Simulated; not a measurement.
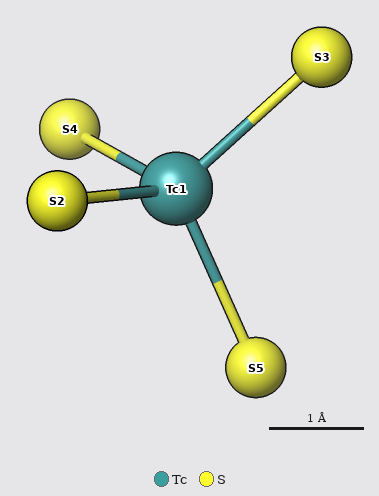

**Figure 1.** The structure as given in the input (ball-and-stick view, seen at a tilt; atoms are numbered from 1 in the order of the input). Sticks mark near contacts. Bond lengths as drawn: S–Tc 2.12 Å.

**Molecular dynamics of TcS4 (charge −1) (part 1 of 2)**

System: TcS4, charge −1.
Method: RKS PBE-d4/def2-SVP.

The geometry comes from this level: PBE0-D4/def2-SVPD. Figures and captions count atoms from 1; the log counts them from 0 in places.

**Input file**
```yaml
crystal:
  periodic: [false, false, false]
  atoms:
    - {symbol: Tc, position_ang: [-0.000002, 0.000000, -0.000017]}
    - {symbol: S, position_ang: [0.010282, -0.017045, 2.121982]}
    - {symbol: S, position_ang: [1.997277, 0.010294, -0.716986]}
    - {symbol: S, position_ang: [-1.007751, 1.736007, -0.688512]}
    - {symbol: S, position_ang: [-0.999816, -1.729266, -0.716468]}
basis:
  gaussian: {orbitals: def2-SVP}
total_charge: -1
hamiltonian: {xc: {name: PBE}, dispersion: d4}
md: {timestep: 2 fs, n_steps: 30, ensemble: nve, temperature: 700, initial_velocities: maxwell_boltzmann, seed: 947}
scf: {omitted_lower_state_checks: [starts]}
```

Launched with:
```bash
dft run in.yaml --threads 2 --pin off --events-out ev --progress --plain --max-ram 4352MiB
```

**Log**
```
Functional definition: PBE
  name "PBE"
  cite "Perdew, Burke & Ernzerhof, Phys. Rev. Lett. 77, 3865 (1996) doi:10.1103/PhysRevLett.77.3865"
  parent pbe
  parameter kappa = 0.804
  parameter beta = 0.06672455060314922
  exchange = pbe_x(kappa = kappa, mu = beta*pi^2/3)
  correlation = pbe_c(beta = beta)
these checks for a lower state are left out or cut short: starts
1142 factors; their error is unknown
mean field evaluation 1: about -45513.1254 eV, gradient 4.1e1 eV
mean field evaluation 2: about -45427.0193 eV, gradient 1.9e2 eV
mean field evaluation 4: about -45516.6487 eV, gradient 3.9e0 eV
mean field evaluation 8: about -45516.6853 eV, gradient 7.9e-2 eV
mean field evaluation 16: about -45516.6008 eV, gradient 3.3e-4 eV
mean field -45516.60084443 eV, -1672.7042287727 hartree, gradient 1.7e-5 eV, S^2 0.000000; 0 other end points of the search recorded, 0 dependent functions left out
the calculation of the forces begins
reference -45516.60090337 eV, -1672.7042309385 hartree; 40, 40 occupied and 63, 63 virtual orbitals, 1142 factors
md step     0: t =     0.00 fs  T =   700.0 K  F+E_penalty+E_count = -45517.01013493 eV  E_kin = 0.271446 eV  conserved = -45516.73868894 eV  (28 SCF iters)
these checks for a lower state are left out or cut short: starts, cluster_reference, orbital_swaps, neighbouring_geometries, increment
1142 factors; their error is unknown
mean field -45516.57014138 eV, -1672.7031004565 hartree, gradient 7.8e-6 eV, S^2 0.000000; 0 other end points of the search recorded, 0 dependent functions left out
the calculation of the forces begins
reference -45516.57020030 eV, -1672.7031026218 hartree; 40, 40 occupied and 63, 63 virtual orbitals, 1142 factors
md step     1: t =     2.00 fs  T =   625.3 K  F+E_penalty+E_count = -45516.98093788 eV  E_kin = 0.242463 eV  conserved = -45516.73847537 eV  (33 SCF iters, 7 dispersion substeps)
[... from here on the SCF iterations and repeated set-up lines of each step are left out, up to the last step ...]
md step     2: t =     4.00 fs  T =   536.3 K  F+E_penalty+E_count = -45516.94613795 eV  E_kin = 0.207949 eV  conserved = -45516.73818902 eV  (33 SCF iters, 7 dispersion substeps)
md step     3: t =     6.00 fs  T =   444.9 K  F+E_penalty+E_count = -45516.91040648 eV  E_kin = 0.172534 eV  conserved = -45516.73787204 eV  (34 SCF iters, 7 dispersion substeps)
md step     4: t =     8.00 fs  T =   364.3 K  F+E_penalty+E_count = -45516.87883683 eV  E_kin = 0.141255 eV  conserved = -45516.73758165 eV  (34 SCF iters, 7 dispersion substeps)
md step     5: t =    10.00 fs  T =   306.0 K  F+E_penalty+E_count = -45516.85605391 eV  E_kin = 0.118677 eV  conserved = -45516.73737738 eV  (34 SCF iters, 7 dispersion substeps)
md step     6: t =    12.00 fs  T =   278.5 K  F+E_penalty+E_count = -45516.84528775 eV  E_kin = 0.107981 eV  conserved = -45516.73730646 eV  (31 SCF iters, 7 dispersion substeps)
md step     7: t =    14.00 fs  T =   284.3 K  F+E_penalty+E_count = -45516.84765336 eV  E_kin = 0.110265 eV  conserved = -45516.73738825 eV  (32 SCF iters, 7 dispersion substeps)
md step     8: t =    16.00 fs  T =   320.4 K  F+E_penalty+E_count = -45516.86186360 eV  E_kin = 0.124258 eV  conserved = -45516.73760561 eV  (32 SCF iters, 7 dispersion substeps)
md step     9: t =    18.00 fs  T =   378.0 K  F+E_penalty+E_count = -45516.88448708 eV  E_kin = 0.146576 eV  conserved = -45516.73791080 eV  (32 SCF iters, 7 dispersion substeps)
md step    10: t =    20.00 fs  T =   444.7 K  F+E_penalty+E_count = -45516.91068199 eV  E_kin = 0.172443 eV  conserved = -45516.73823918 eV  (32 SCF iters, 7 dispersion substeps)
md step    11: t =    22.00 fs  T =   507.2 K  F+E_penalty+E_count = -45516.93519422 eV  E_kin = 0.196667 eV  conserved = -45516.73852700 eV  (33 SCF iters, 7 dispersion substeps)
md step    12: t =    24.00 fs  T =   553.5 K  F+E_penalty+E_count = -45516.95334725 eV  E_kin = 0.214620 eV  conserved = -45516.73872701 eV  (33 SCF iters, 7 dispersion substeps)
md step    13: t =    26.00 fs  T =   575.0 K  F+E_penalty+E_count = -45516.96178933 eV  E_kin = 0.222974 eV  conserved = -45516.73881516 eV  (33 SCF iters, 7 dispersion substeps)
md step    14: t =    28.00 fs  T =   567.6 K  F+E_penalty+E_count = -45516.95888275 eV  E_kin = 0.220089 eV  conserved = -45516.73879365 eV  (33 SCF iters, 7 dispersion substeps)
md step    15: t =    30.00 fs  T =   531.3 K  F+E_penalty+E_count = -45516.94472231 eV  E_kin = 0.206043 eV  conserved = -45516.73867933 eV  (33 SCF iters, 7 dispersion substeps)
md step    16: t =    32.00 fs  T =   470.3 K  F+E_penalty+E_count = -45516.92089040 eV  E_kin = 0.182391 eV  conserved = -45516.73849898 eV  (33 SCF iters, 7 dispersion substeps)
md step    17: t =    34.00 fs  T =   391.4 K  F+E_penalty+E_count = -45516.89005506 eV  E_kin = 0.151773 eV  conserved = -45516.73828163 eV  (14 SCF iters, 7 dispersion substeps)
md step    18: t =    36.00 fs  T =   302.9 K  F+E_penalty+E_count = -45516.85552107 eV  E_kin = 0.117467 eV  conserved = -45516.73805412 eV  (34 SCF iters, 7 dispersion substeps)
md step    19: t =    38.00 fs  T =   213.9 K  F+E_penalty+E_count = -45516.82080427 eV  E_kin = 0.082965 eV  conserved = -45516.73783880 eV  (33 SCF iters, 7 dispersion substeps)
md step    20: t =    40.00 fs  T =   133.1 K  F+E_penalty+E_count = -45516.78926950 eV  E_kin = 0.051617 eV  conserved = -45516.73765277 eV  (34 SCF iters, 7 dispersion substeps)
md step    21: t =    42.00 fs  T =    67.9 K  F+E_penalty+E_count = -45516.76384873 eV  E_kin = 0.026341 eV  conserved = -45516.73750794 eV  (34 SCF iters, 7 dispersion substeps)
md step    22: t =    44.00 fs  T =    24.3 K  F+E_penalty+E_count = -45516.74683907 eV  E_kin = 0.009427 eV  conserved = -45516.73741198 eV  (34 SCF iters, 7 dispersion substeps)
md step    23: t =    46.00 fs  T =     6.2 K  F+E_penalty+E_count = -45516.73976954 eV  E_kin = 0.002400 eV  conserved = -45516.73736919 eV  (35 SCF iters, 7 dispersion substeps)
md step    24: t =    48.00 fs  T =    15.3 K  F+E_penalty+E_count = -45516.74332373 eV  E_kin = 0.005942 eV  conserved = -45516.73738132 eV  (27 SCF iters, 7 dispersion substeps)
md step    25: t =    50.00 fs  T =    51.2 K  F+E_penalty+E_count = -45516.75730796 eV  E_kin = 0.019860 eV  conserved = -45516.73744786 eV  (34 SCF iters, 7 dispersion substeps)
md step    26: t =    52.00 fs  T =   111.1 K  F+E_penalty+E_count = -45516.78065998 eV  E_kin = 0.043094 eV  conserved = -45516.73756602 eV  (14 SCF iters, 7 dispersion substeps)
md step    27: t =    54.00 fs  T =   190.2 K  F+E_penalty+E_count = -45516.81149964 eV  E_kin = 0.073770 eV  conserved = -45516.73773005 eV  (34 SCF iters, 7 dispersion substeps)
md step    28: t =    56.00 fs  T =   281.9 K  F+E_penalty+E_count = -45516.84722886 eV  E_kin = 0.109298 eV  conserved = -45516.73793069 eV  (33 SCF iters, 7 dispersion substeps)
md step    29: t =    58.00 fs  T =   377.9 K  F+E_penalty+E_count = -45516.88469166 eV  E_kin = 0.146538 eV  conserved = -45516.73815391 eV  (33 SCF iters, 7 dispersion substeps)
these checks for a lower state are left out or cut short: starts, cluster_reference, orbital_swaps, neighbouring_geometries, increment
1142 factors; their error is unknown
mean field -45516.52149410 eV, -1672.7013127016 hartree, gradient 1.2e-5 eV, S^2 0.000000; 0 other end points of the search recorded, 0 dependent functions left out
the calculation of the forces begins
reference -45516.52155298 eV, -1672.7013148656 hartree; 40, 40 occupied and 63, 63 virtual orbitals, 1142 factors
these checks for a lower state are left out or cut short: starts
1142 factors; their error is unknown
mean field -45516.52149410 eV, -1672.7013127016 hartree, gradient 1.1e-5 eV, S^2 0.000000; 0 other end points of the search recorded, 0 dependent functions left out
the calculation of the forces begins
reference -45516.52155298 eV, -1672.7013148656 hartree; 40, 40 occupied and 63, 63 virtual orbitals, 1142 factors
md step    30: t =    60.00 fs  T =   469.4 K  F+E_penalty+E_count = -45516.92040754 eV  E_kin = 0.182027 eV  conserved = -45516.73838063 eV  (14 SCF iters, 7 dispersion substeps)
```

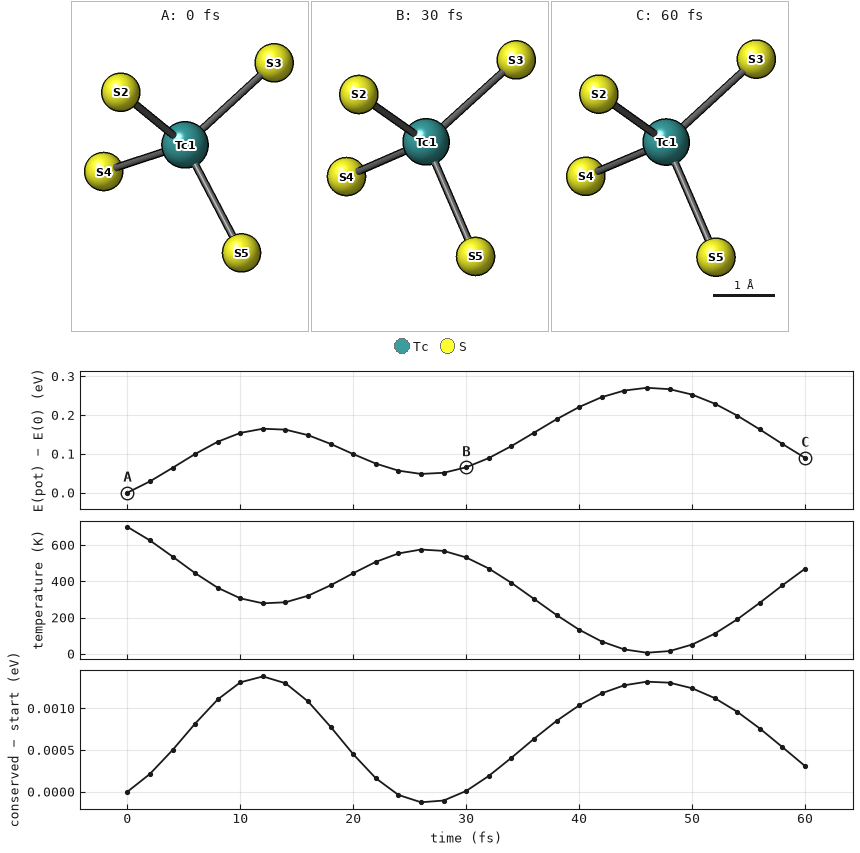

**Figure 2.** Frames of the molecular dynamics (ball-and-stick, seen at a tilt) above the curves, on which the letters mark them. The trajectory kept here has 31 frames over 60 fs. The temperature starts at 700 K, ranges from 6 to 700 K and averages 227 K over the second half. The potential energy ends 0.090 eV above its first value. The conserved quantity stays within 0.0015 eV. After an unweighted best fit of the last frame on the first, the root-mean-square displacement is 0.10 Å.

```
Total energy: -45516.92046642 eV, -1672.7159746643 hartree
Atom 0 at     0.044950    -0.005543     0.020686 Å, force    -0.855689     0.253138    -0.453353 eV/Å
Atom 1 at    -0.043214    -0.068234     2.193921 Å, force     0.247540     0.175115    -0.626573 eV/Å
Atom 2 at     2.071705     0.071244    -0.780891 Å, force    -0.608278    -0.219518     0.398758 eV/Å
Atom 3 at    -1.054005     1.707713    -0.771344 Å, force     0.551048    -0.390764     0.533302 eV/Å
Atom 4 at    -1.111771    -1.693804    -0.704893 Å, force     0.665379     0.182030     0.147866 eV/Å
Dipole moment:    -0.020283    -0.010481    -0.003471 e Å
Checks for a lower state left out: starts
```

**Trajectory as extended XYZ (Å, eV, eV/Å), 31 frames, from step=0 to step=30**
```
5
Properties=species:S:1:pos:R:3:forces:R:3 step=0 time_fs=0.0 energy=-45517.01013 temperature=700.0
Tc    0.0000    0.0000    0.0000   -0.0001   0.0000   0.0002
S     0.0103   -0.0170    2.1220    0.0035  -0.0059   0.7222
S     1.9973    0.0103   -0.7170    0.6797   0.0036  -0.2441
S    -1.0078    1.7360   -0.6885   -0.3428   0.5906  -0.2344
S    -0.9998   -1.7293   -0.7165   -0.3403  -0.5884  -0.2438
5
Properties=species:S:1:pos:R:3:forces:R:3 step=1 time_fs=2.0 energy=-45516.98094 temperature=625.3
Tc    0.0017    0.0006    0.0005    0.1760  -0.0887   0.1041
S     0.0057   -0.0206    2.1183    0.0175   0.0071   0.8706
S     1.9950    0.0143   -0.7194    0.7907  -0.0074  -0.2755
S    -1.0039    1.7191   -0.6890   -0.5255   0.9384  -0.3492
S    -1.0021   -1.7148   -0.7117   -0.4586  -0.8494  -0.3501
5
Properties=species:S:1:pos:R:3:forces:R:3 step=2 time_fs=4.0 energy=-45516.94614 temperature=536.3
Tc    0.0035    0.0012    0.0011    0.3597  -0.1822   0.2132
S     0.0011   -0.0241    2.1157    0.0309   0.0203   0.9908
S     1.9937    0.0184   -0.7221    0.8753  -0.0186  -0.2977
S    -1.0007    1.7033   -0.6899   -0.7000   1.2705  -0.4588
S    -1.0049   -1.7014   -0.7073   -0.5660  -1.0900  -0.4474
5
Properties=species:S:1:pos:R:3:forces:R:3 step=3 time_fs=6.0 energy=-45516.91041 temperature=444.9
Tc    0.0055    0.0018    0.0018    0.5355  -0.2736   0.3184
S    -0.0034   -0.0276    2.1143    0.0441   0.0336   1.0767
S     1.9934    0.0224   -0.7251    0.9298  -0.0299  -0.3092
S    -0.9984    1.6890   -0.6913   -0.8548   1.5676  -0.5556
S    -1.0085   -1.6892   -0.7035   -0.6546  -1.2978  -0.5304
5
Properties=species:S:1:pos:R:3:forces:R:3 step=4 time_fs=8.0 energy=-45516.87884 temperature=364.3
Tc    0.0077    0.0022    0.0026    0.6857  -0.3547   0.4096
S    -0.0079   -0.0310    2.1142    0.0573   0.0470   1.1243
S     1.9943    0.0264   -0.7286    0.9519  -0.0415  -0.3086
S    -0.9971    1.6766   -0.6934   -0.9779   1.8101  -0.6313
S    -1.0128   -1.6787   -0.7003   -0.7171  -1.4609  -0.5939
5
Properties=species:S:1:pos:R:3:forces:R:3 step=5 time_fs=10.0 energy=-45516.85605 temperature=306.0
Tc    0.0101    0.0025    0.0036    0.7937  -0.4177   0.4768
S    -0.0123   -0.0344    2.1154    0.0711   0.0601   1.1310
S     1.9963    0.0303   -0.7324    0.9409  -0.0534  -0.2955
S    -0.9969    1.6664   -0.6963   -1.0586   1.9806  -0.6785
S    -1.0179   -1.6699   -0.6978   -0.7471  -1.5696  -0.6338
5
Properties=species:S:1:pos:R:3:forces:R:3 step=6 time_fs=12.0 energy=-45516.84529 temperature=278.5
Tc    0.0128    0.0026    0.0048    0.8458  -0.4557   0.5119
S    -0.0166   -0.0377    2.1180    0.0858   0.0730   1.0965
S     1.9994    0.0342   -0.7365    0.8973  -0.0659  -0.2697
S    -0.9980    1.6586   -0.7000   -1.0885   2.0663  -0.6914
S    -1.0240   -1.6630   -0.6961   -0.7404  -1.6177  -0.6473
```

The run behind this (5 atoms in its input) took 2.2 min (wall time) on 2 threads of Arm Neoverse N1. The host was shared, and the program was a development build.
